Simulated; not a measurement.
# LiH: a two-dimensional strain map

Aim: for LiH, strain the cell in the xy plane and along z independently.

Method: DFT PBE, scalar-relativistic, plane waves, PAW.

### Step 1. The starting structure

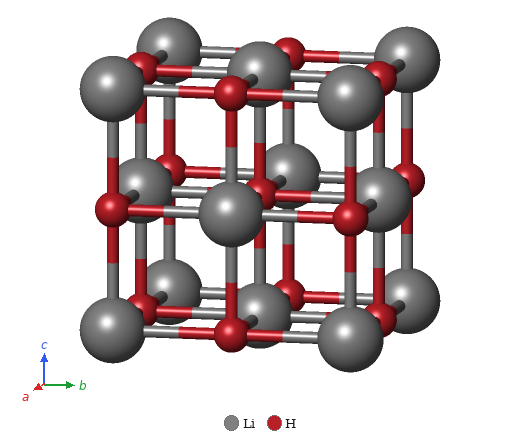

The starting structure, seen slightly off an axis (lithium grey, hydrogen red). Atoms on the faces are drawn again on the opposite ones. The cell drawn here is the conventional one.

Structure file:

```
Li H
1.0
     0.00000    2.03250    2.03250
     2.03250    0.00000    2.03250
     2.03250    2.03250    0.00000
Li H
1 1
Direct
  0.00000 0.00000 0.00000
  0.50000 0.50000 0.50000
```

No relaxation comes first: the listed cell is the starting point.

### Step 2. The reference: the undisturbed cell on the scan's mesh

Input file input.yaml:

```yaml
crystal:
  lattice:
    - [0.0, 2.0325, 2.0325]
    - [2.0325, 0.0, 2.0325]
    - [2.0325, 2.0325, 0.0]
  atoms:
    - { symbol: Li, position: [0.0, 0.0, 0.0] }
    - { symbol: H, position: [0.5, 0.5, 0.5] }
basis:
  ecutwfc: 420
kpoints:
  mp_grid: { grid: [10, 10, 10] }
hamiltonian:
  xc: pbe
scf:
  occupations: { method: gaussian, width: 0.05 }
output:
  forces: true
  stress: true
  eigenvalues: true
```

The run is started by

```sh
dft run input.yaml --threads 1 --pin off --max-ram 2560MiB --backend cpu --events-out ev --progress --plain --runs-dir out
```

The log of the run (excerpt; [...] marks lines left out):

```text
Warning: RAYON_NUM_THREADS=1 ignored (pool sized by the plan → 1); use --threads N
[...]
Pseudopotentials: kind: paw
Pseudopotential: Li, paw, valence charge 3, recommended cutoff 420 eV (normal), Li.paw
Pseudopotential: H, paw, valence charge 1, recommended cutoff 420 eV (normal), H.paw
Functional definition: PBE
[...]
Crystal: 2 atoms, lattice volume = 16.793 Å³
Basis set: ecut = 420 eV, 331 PW (Γ), exchange–correlation on 40×40×40 points (8 copies of the dense FFT grid, shifted against one another)
Bands: 6, of which v1, the nominal top of the filled ones, is band 2 counted from 1 (1 counted from 0)
Symmetry: 48 space group operations
Space group: Fm-3m (ITA 225), of the structure as read, at distance tolerance 2.6e-5 Å
[...]
SCF iter   6: F=-221.388412 eV  HF=-221.388412 eV  |F-HF|=3.13e-13  |Δ(HF+E_count)|=  6.86e-11  Δρ=8.43e-8  dr2=1.03e-12  ethr=1.00e-12  ⟨swp⟩=1.0  Hψ=754  notcnv=0
[...]
SCF converged after 6 iterations
Free energy (F): -221.388412 eV
[...]
E sigma→0 (E₀):  -221.388412 eV
Fermi energy:    2.024060 eV
[...]
--- Forces (eV/Å), atoms counted from 1 ---
  atom   1  Li    -0.00000000     0.00000000     0.00000000
  atom   2  H      0.00000000    -0.00000000     0.00000000
[...]
--- Stress (GPa, compression-positive) ---
       -1.457526      -0.000000       0.000000
        0.000000      -1.457526      -0.000000
       -0.000000       0.000000      -1.457526
  P = ⅓ Tr σ = -1.4575 GPa (-14.575 kbar)
--- Band table (eV; the first three rows and the last of 47) ---
  k-point 0: bands = ["-43.7945", "-4.7655", "16.0729", "17.9755", "17.9755", "17.9755"]
[...]
```

It took 0.59 s on 1 thread of Intel Xeon Platinum 8259CL at 2.50GHz (Skylake/Cascade Lake), shared host; peak memory 0.28 GiB.

Reference values: F = -221.3884 eV; pressure -1.46 GPa; largest force 0.000 eV/Å; gap on the mesh 3.02 eV.

### Step 3. The scan: a two-dimensional strain map

The cell is strained by p along both x and y and by q along z, with fractional coordinates fixed.

### Step 4. Point p = -0.080, q = -0.080

Changes to input.yaml since step 2:

```diff
@@ -2,5 +2,5 @@
   lattice:
-    - [0.0, 2.0325, 2.0325]
-    - [2.0325, 0.0, 2.0325]
-    - [2.0325, 2.0325, 0.0]
+    - [0.0, 1.8699, 1.8699]
+    - [1.8699, 0.0, 1.8699]
+    - [1.8699, 1.8699, 0.0]
   atoms:
```

The run is started by

```sh
dft run input.yaml --threads 1 --pin off --max-ram 2560MiB --backend cpu --events-out ev --progress --plain --runs-dir out
```

The log of the run (excerpt; [...] marks lines left out):

```text
Warning: RAYON_NUM_THREADS=1 ignored (pool sized by the plan → 1); use --threads N
[...]
[... 4 set-up lines as earlier in the session ...]
[...]
Crystal: 2 atoms, lattice volume = 13.076 Å³
[...]
Fermi energy:    3.368046 eV
[...]
--- Forces (eV/Å), atoms counted from 1 ---
  atom   1  Li    -0.00000000     0.00000000    -0.00000000
  atom   2  H      0.00000000     0.00000000    -0.00000000
[...]
--- Stress (GPa, compression-positive) ---
       10.595009       0.000000      -0.000000
       -0.000000      10.595009       0.000000
        0.000000       0.000000      10.595009
  P = ⅓ Tr σ = 10.5950 GPa (105.950 kbar)
--- Band table (eV; the first three rows and the last of 47) ---
  k-point 0: bands = ["-42.1842", "-4.2769", "20.9682", "22.1056", "22.1056", "22.1056"]
[...]
```

Wall time 0.57 s (1 thread of Intel Xeon Platinum 8259CL at 2.50GHz (Skylake/Cascade Lake), shared host); peak memory 0.31 GiB.

### Step 5. At p = -0.080, q = 0.000

Changes to input.yaml since step 4:

```diff
@@ -2,4 +2,4 @@
   lattice:
-    - [0.0, 1.8699, 1.8699]
-    - [1.8699, 0.0, 1.8699]
+    - [0.0, 1.8699, 2.0325]
+    - [1.8699, 0.0, 2.0325]
     - [1.8699, 1.8699, 0.0]
```

The run is started by

```sh
dft run input.yaml --threads 1 --pin off --max-ram 2560MiB --backend cpu --events-out ev --progress --plain --runs-dir out
```

The log of the run (excerpt; [...] marks lines left out):

```text
[...]
SCF converged after 6 iterations
Free energy (F): -221.341186 eV
[...]
E sigma→0 (E₀):  -221.341186 eV
Fermi energy:    2.620425 eV
[...]
--- Forces (eV/Å), atoms counted from 1 ---
  atom   1  Li    -0.00000000     0.00000000     0.00000000
  atom   2  H      0.00000000     0.00000000    -0.00000000
[...]
--- Stress (GPa, compression-positive) ---
        8.840347       0.000000       0.000000
        0.000000       8.840347       0.000000
        0.000000       0.000000       0.440858
  P = ⅓ Tr σ = 6.0405 GPa (60.405 kbar)
--- Band table (eV; the first three rows and the last of 102) ---
  k-point 0: bands = ["-42.7288", "-4.4656", "18.9957", "20.4627", "20.4627", "21.1618"]
[...]
```

Run time: 0.94 s. Hardware: 1 thread of Intel Xeon Platinum 8259CL at 2.50GHz (Skylake/Cascade Lake), shared host; peak memory 0.32 GiB.

### Step 6. p = -0.080, q = 0.080

Changes to input.yaml since step 5:

```diff
@@ -2,4 +2,4 @@
   lattice:
-    - [0.0, 1.8699, 2.0325]
-    - [1.8699, 0.0, 2.0325]
+    - [0.0, 1.8699, 2.1951]
+    - [1.8699, 0.0, 2.1951]
     - [1.8699, 1.8699, 0.0]
```

The run is started by

```sh
dft run input.yaml --threads 1 --pin off --max-ram 2560MiB --backend cpu --events-out ev --progress --plain --runs-dir out
```

The log of the run (excerpt; [...] marks lines left out):

```text
[...]
SCF converged after 6 iterations
Free energy (F): -221.324910 eV
[...]
E sigma→0 (E₀):  -221.324910 eV
Fermi energy:    2.049732 eV
[...]
--- Forces (eV/Å), atoms counted from 1 ---
  atom   1  Li     0.00000000     0.00000000     0.00000000
  atom   2  H      0.00000000    -0.00000000     0.00000000
[...]
--- Stress (GPa, compression-positive) ---
        7.432072      -0.000000       0.000000
       -0.000000       7.432072       0.000000
        0.000000       0.000000      -4.367257
  P = ⅓ Tr σ = 3.4990 GPa (34.990 kbar)
--- Band table (eV; the first three rows and the last of 102) ---
  k-point 0: bands = ["-43.2069", "-4.5937", "16.9499", "19.1655", "19.1655", "20.0670"]
[...]
```

It took 0.95 s on 1 thread of Intel Xeon Platinum 8259CL at 2.50GHz (Skylake/Cascade Lake), shared host; peak memory 0.32 GiB.

### Step 7. Point p = 0.000, q = -0.080

Changes to input.yaml since step 6:

```diff
@@ -2,5 +2,5 @@
   lattice:
-    - [0.0, 1.8699, 2.1951]
-    - [1.8699, 0.0, 2.1951]
-    - [1.8699, 1.8699, 0.0]
+    - [0.0, 2.0325, 1.8699]
+    - [2.0325, 0.0, 1.8699]
+    - [2.0325, 2.0325, 0.0]
   atoms:
```

The run is started by

```sh
dft run input.yaml --threads 1 --pin off --max-ram 2560MiB --backend cpu --events-out ev --progress --plain --runs-dir out
```

The log of the run (excerpt; [...] marks lines left out):

```text
Warning: RAYON_NUM_THREADS=1 ignored (pool sized by the plan → 1); use --threads N
[...]
[... 4 set-up lines as earlier in the session ...]
[...]
Crystal: 2 atoms, lattice volume = 15.449 Å³
[...]
Fermi energy:    2.456720 eV
[...]
--- Forces (eV/Å), atoms counted from 1 ---
  atom   1  Li     0.00000000     0.00000000     0.00000000
  atom   2  H     -0.00000000    -0.00000000    -0.00000000
[...]
--- Stress (GPa, compression-positive) ---
       -0.370378      -0.000000       0.000000
       -0.000000      -0.370378       0.000000
        0.000000       0.000000       6.854955
  P = ⅓ Tr σ = 2.0381 GPa (20.381 kbar)
--- Band table (eV; the first three rows and the last of 102) ---
  k-point 0: bands = ["-43.2642", "-4.6279", "17.4320", "18.8202", "19.5844", "19.5844"]
[...]
```

Run time: 0.99 s. Hardware: 1 thread of Intel Xeon Platinum 8259CL at 2.50GHz (Skylake/Cascade Lake), shared host; peak memory 0.31 GiB.

### Step 8. p = 0.000, q = 0.080

Changes to input.yaml since step 7:

```diff
@@ -2,4 +2,4 @@
   lattice:
-    - [0.0, 2.0325, 1.8699]
-    - [2.0325, 0.0, 1.8699]
+    - [0.0, 2.0325, 2.1951]
+    - [2.0325, 0.0, 2.1951]
     - [2.0325, 2.0325, 0.0]
```

The run is started by

```sh
dft run input.yaml --threads 1 --pin off --max-ram 2560MiB --backend cpu --events-out ev --progress --plain --runs-dir out
```

The log of the run (excerpt; [...] marks lines left out):

```text
Warning: RAYON_NUM_THREADS=1 ignored (pool sized by the plan → 1); use --threads N
[...]
[... 4 set-up lines as earlier in the session ...]
[...]
Crystal: 2 atoms, lattice volume = 18.136 Å³
[...]
Fermi energy:    1.473376 eV
[...]
--- Forces (eV/Å), atoms counted from 1 ---
  atom   1  Li     0.00000000     0.00000000     0.00000000
  atom   2  H      0.00000000    -0.00000000    -0.00000000
[...]
--- Stress (GPa, compression-positive) ---
       -2.254216      -0.000000       0.000000
       -0.000000      -2.254216       0.000000
        0.000000       0.000000      -5.336458
  P = ⅓ Tr σ = -3.2816 GPa (-32.816 kbar)
--- Band table (eV; the first three rows and the last of 102) ---
  k-point 0: bands = ["-44.2582", "-4.8528", "14.6354", "16.6948", "16.6948", "17.2551"]
[...]
```

Wall time 1.4 s (1 thread of Intel Xeon Platinum 8259CL at 2.50GHz (Skylake/Cascade Lake), shared host); peak memory 0.33 GiB.

### Step 9. Point p = 0.080, q = -0.080

Changes to input.yaml since step 8:

```diff
@@ -2,5 +2,5 @@
   lattice:
-    - [0.0, 2.0325, 2.1951]
-    - [2.0325, 0.0, 2.1951]
-    - [2.0325, 2.0325, 0.0]
+    - [0.0, 2.1951, 1.8699]
+    - [2.1951, 0.0, 1.8699]
+    - [2.1951, 2.1951, 0.0]
   atoms:
```

The run is started by

```sh
dft run input.yaml --threads 1 --pin off --max-ram 2560MiB --backend cpu --events-out ev --progress --plain --runs-dir out
```

The log of the run (excerpt; [...] marks lines left out):

```text
[...]
SCF converged after 6 iterations
Free energy (F): -221.321144 eV
[...]
E sigma→0 (E₀):  -221.321144 eV
Fermi energy:    1.729227 eV
[...]
--- Forces (eV/Å), atoms counted from 1 ---
  atom   1  Li     0.00000000    -0.00000000     0.00000000
  atom   2  H      0.00000000     0.00000000     0.00000000
[...]
--- Stress (GPa, compression-positive) ---
       -4.900027       0.000000       0.000000
        0.000000      -4.900027       0.000000
        0.000000       0.000000       3.624662
  P = ⅓ Tr σ = -2.0585 GPa (-20.585 kbar)
--- Band table (eV; the first three rows and the last of 102) ---
  k-point 0: bands = ["-44.1932", "-4.8250", "14.4534", "16.2406", "17.5760", "17.5760"]
[...]
```

Wall time 1 s (1 thread of Intel Xeon Platinum 8259CL at 2.50GHz (Skylake/Cascade Lake), shared host); peak memory 0.32 GiB.

### Step 10. Point p = 0.080, q = 0.000

Changes to input.yaml since step 9:

```diff
@@ -2,4 +2,4 @@
   lattice:
-    - [0.0, 2.1951, 1.8699]
-    - [2.1951, 0.0, 1.8699]
+    - [0.0, 2.1951, 2.0325]
+    - [2.1951, 0.0, 2.0325]
     - [2.1951, 2.1951, 0.0]
@@ -20 +20,5 @@
   eigenvalues: true
+  write_density: true
+  write_potential: true
+  elf: true
+  volumetric_format: npy
```

The run is started by

```sh
dft run input.yaml --threads 1 --pin off --max-ram 2560MiB --backend cpu --events-out ev --progress --plain --runs-dir out
```

The log of the run:

```text
[... 33 lines left out ...]
SCF 1 converged in 6 iterations: F = -221.319193 eV  dr2 = 9.15e-11
SCF converged after 6 iterations
Free energy (F): -221.319193 eV
Harris-Foulkes:  -221.319193 eV  (|F-HF|=4.60e-11)
Internal energy: -221.319193 eV  (E = F + TS)
E sigma→0 (E₀):  -221.319193 eV
Fermi energy:    1.367599 eV
--- Per-component energies (eV) ---
  E_band       = -93.671878
  E_kinetic    = 34.585348
  E_local      = -131.984713  (includes V_loc(G=0)·N_el)
  E_nonlocal   = -31.901433
  E_hartree    = 37.146433
  E_xc         = -19.644914
  E_vxc        = -25.332946  (∫ρ·V_xc dr)
  E_paw        = -21.488900  (= ΣΔE_a)
  E_vpaw       = -13.329809  (= ΣTr[D̂ρ^β])
  E_aug_tail   = -0.001172  (compensation charges beyond the density's cutoff)
  E_ewald      = -88.029842
  E_smearing   = -0.000000  (= −TS)
  E_closure    = 0.000000  (closes the sum)
  Σ components = -221.319193   (vs F -221.319193, Δ=0.00e0)
--- Forces (eV/Å), atoms counted from 1 ---
  atom   1  Li     0.00000000     0.00000000    -0.00000000
  atom   2  H      0.00000000    -0.00000000    -0.00000000
  max |Σ_I F_I| component: 1.36e-30 eV/Å
--- Stress (GPa, compression-positive) ---
       -5.729836      -0.000000       0.000000
       -0.000000      -5.729836       0.000000
        0.000000       0.000000      -3.211409
  P = ⅓ Tr σ = -4.8904 GPa (-48.904 kbar)
--- Band table (eV; the first three rows and the last of 102) ---
  k-point 0: bands = ["-44.7164", "-4.9246", "13.4363", "15.4121", "16.0245", "16.0245"]
  k-point 1: bands = ["-44.7143", "-4.7604", "12.4190", "14.7590", "15.4617", "15.5641"]
  k-point 2: bands = ["-44.7089", "-4.2807", "9.8746", "13.4317", "14.8120", "15.1989"]
  k-point 101: bands = ["-44.6845", "0.1297", "3.5310", "8.9950", "8.9950", "11.9541"]
```

It took 1.3 s on 1 thread of Intel Xeon Platinum 8259CL at 2.50GHz (Skylake/Cascade Lake), shared host; peak memory 0.33 GiB.

The maps below are laid out on this run's own conventional cell (a, b, c = 3.104, 3.104, 4.065 Å).

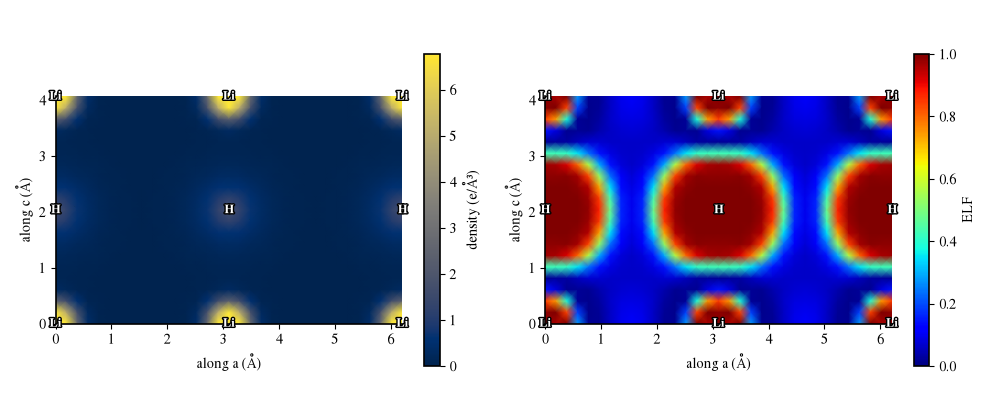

Density (left) and ELF (right) in a lattice plane of the grid's cell (edges 3.10 and 4.07 Å, at 0.000 of the third edge), which holds Li and H. Only atoms in the plane are labelled; the density scale stops at 6.77 e/Å³. Both are smooth fields of the valence electrons: close to the nuclei they are not physical.

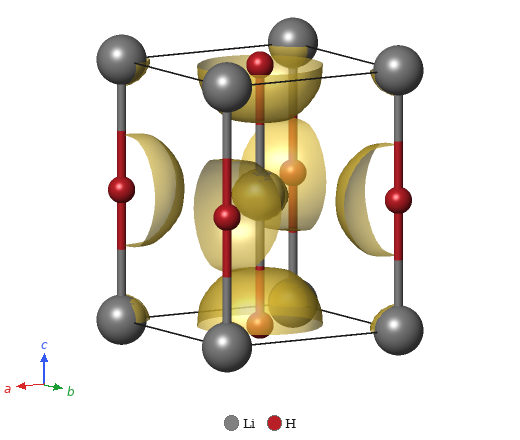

Surface of ELF = 0.85, drawn in one cell.

Outside the cores ELF peaks at 1.00 at H.

### Step 11. p = 0.080, q = 0.080

Changes to input.yaml since step 10:

```diff
@@ -2,4 +2,4 @@
   lattice:
-    - [0.0, 2.1951, 2.0325]
-    - [2.1951, 0.0, 2.0325]
+    - [0.0, 2.1951, 2.1951]
+    - [2.1951, 0.0, 2.1951]
     - [2.1951, 2.1951, 0.0]
@@ -20,5 +20 @@
   eigenvalues: true
-  write_density: true
-  write_potential: true
-  elf: true
-  volumetric_format: npy
```

The run is started by

```sh
dft run input.yaml --threads 1 --pin off --max-ram 2560MiB --backend cpu --events-out ev --progress --plain --runs-dir out
```

The log of the run (excerpt; [...] marks lines left out):

```text
[...]
SCF converged after 6 iterations
Free energy (F): -221.270425 eV
[...]
E sigma→0 (E₀):  -221.270425 eV
Fermi energy:    1.038045 eV
[...]
--- Forces (eV/Å), atoms counted from 1 ---
  atom   1  Li    -0.00000000     0.00000000     0.00000000
  atom   2  H      0.00000000    -0.00000000    -0.00000000
[...]
--- Stress (GPa, compression-positive) ---
       -6.298832       0.000000      -0.000000
        0.000000      -6.298832      -0.000000
        0.000000      -0.000000      -6.298832
  P = ⅓ Tr σ = -6.2988 GPa (-62.988 kbar)
--- Band table (eV; the first three rows and the last of 47) ---
  k-point 0: bands = ["-45.1723", "-4.9819", "12.3701", "14.7692", "14.7692", "14.7692"]
[...]
```

Wall time 0.68 s (1 thread of Intel Xeon Platinum 8259CL at 2.50GHz (Skylake/Cascade Lake), shared host); peak memory 0.31 GiB.

### Step 12. Point p = -0.080, q = -0.040

Changes to input.yaml since step 11:

```diff
@@ -2,5 +2,5 @@
   lattice:
-    - [0.0, 2.1951, 2.1951]
-    - [2.1951, 0.0, 2.1951]
-    - [2.1951, 2.1951, 0.0]
+    - [0.0, 1.8699, 1.9512]
+    - [1.8699, 0.0, 1.9512]
+    - [1.8699, 1.8699, 0.0]
   atoms:
```

The run is started by

```sh
dft run input.yaml --threads 1 --pin off --max-ram 2560MiB --backend cpu --events-out ev --progress --plain --runs-dir out
```

The log of the run (excerpt; [...] marks lines left out):

```text
[...]
SCF converged after 6 iterations
Free energy (F): -221.332593 eV
[...]
E sigma→0 (E₀):  -221.332593 eV
Fermi energy:    2.968215 eV
[...]
--- Forces (eV/Å), atoms counted from 1 ---
  atom   1  Li     0.00000000     0.00000000    -0.00000000
  atom   2  H      0.00000000    -0.00000000    -0.00000000
[...]
--- Stress (GPa, compression-positive) ---
        9.665329      -0.000000       0.000000
       -0.000000       9.665329       0.000000
        0.000000       0.000000       4.651955
  P = ⅓ Tr σ = 7.9942 GPa (79.942 kbar)
--- Band table (eV; the first three rows and the last of 102) ---
  k-point 0: bands = ["-42.4651", "-4.3805", "20.0018", "21.2345", "21.2345", "21.6248"]
[...]
```

Wall time 0.93 s (1 thread of Intel Xeon Platinum 8259CL at 2.50GHz (Skylake/Cascade Lake), shared host); peak memory 0.31 GiB.

### Step 13. p = -0.080, q = 0.040

Changes to input.yaml since step 12:

```diff
@@ -2,4 +2,4 @@
   lattice:
-    - [0.0, 1.8699, 1.9512]
-    - [1.8699, 0.0, 1.9512]
+    - [0.0, 1.8699, 2.1138]
+    - [1.8699, 0.0, 2.1138]
     - [1.8699, 1.8699, 0.0]
```

The run is started by

```sh
dft run input.yaml --threads 1 --pin off --max-ram 2560MiB --backend cpu --events-out ev --progress --plain --runs-dir out
```

The log of the run (excerpt; [...] marks lines left out):

```text
[...]
SCF converged after 6 iterations
Free energy (F): -221.337273 eV
[...]
E sigma→0 (E₀):  -221.337273 eV
Fermi energy:    2.316538 eV
[...]
--- Forces (eV/Å), atoms counted from 1 ---
  atom   1  Li    -0.00000000     0.00000000    -0.00000000
  atom   2  H      0.00000000     0.00000000    -0.00000000
[...]
--- Stress (GPa, compression-positive) ---
        8.100747       0.000000       0.000000
        0.000000       8.100747       0.000000
        0.000000       0.000000      -2.459443
  P = ⅓ Tr σ = 4.5807 GPa (45.807 kbar)
--- Band table (eV; the first three rows and the last of 102) ---
  k-point 0: bands = ["-42.9759", "-4.5356", "17.9714", "19.7767", "19.7767", "20.6689"]
[...]
```

It took 0.9 s on 1 thread of Intel Xeon Platinum 8259CL at 2.50GHz (Skylake/Cascade Lake), shared host; peak memory 0.32 GiB.

### Step 14. At p = -0.040, q = -0.080

Changes to input.yaml since step 13:

```diff
@@ -2,5 +2,5 @@
   lattice:
-    - [0.0, 1.8699, 2.1138]
-    - [1.8699, 0.0, 2.1138]
-    - [1.8699, 1.8699, 0.0]
+    - [0.0, 1.9512, 1.8699]
+    - [1.9512, 0.0, 1.8699]
+    - [1.9512, 1.9512, 0.0]
   atoms:
```

The run is started by

```sh
dft run input.yaml --threads 1 --pin off --max-ram 2560MiB --backend cpu --events-out ev --progress --plain --runs-dir out
```

The log of the run (excerpt; [...] marks lines left out):

```text
[...]
SCF converged after 6 iterations
Free energy (F): -221.357325 eV
[...]
E sigma→0 (E₀):  -221.357325 eV
Fermi energy:    2.883737 eV
[...]
--- Forces (eV/Å), atoms counted from 1 ---
  atom   1  Li     0.00000000     0.00000000     0.00000000
  atom   2  H      0.00000000     0.00000000     0.00000000
[...]
--- Stress (GPa, compression-positive) ---
        4.008360       0.000000       0.000000
        0.000000       4.008360       0.000000
        0.000000       0.000000       8.666746
  P = ⅓ Tr σ = 5.5612 GPa (55.612 kbar)
--- Band table (eV; the first three rows and the last of 102) ---
  k-point 0: bands = ["-42.7437", "-4.4767", "19.1384", "20.3628", "20.7673", "20.7673"]
[...]
```

Wall time 0.93 s (1 thread of Intel Xeon Platinum 8259CL at 2.50GHz (Skylake/Cascade Lake), shared host); peak memory 0.31 GiB.

(Part 1 of 3 ends here.)
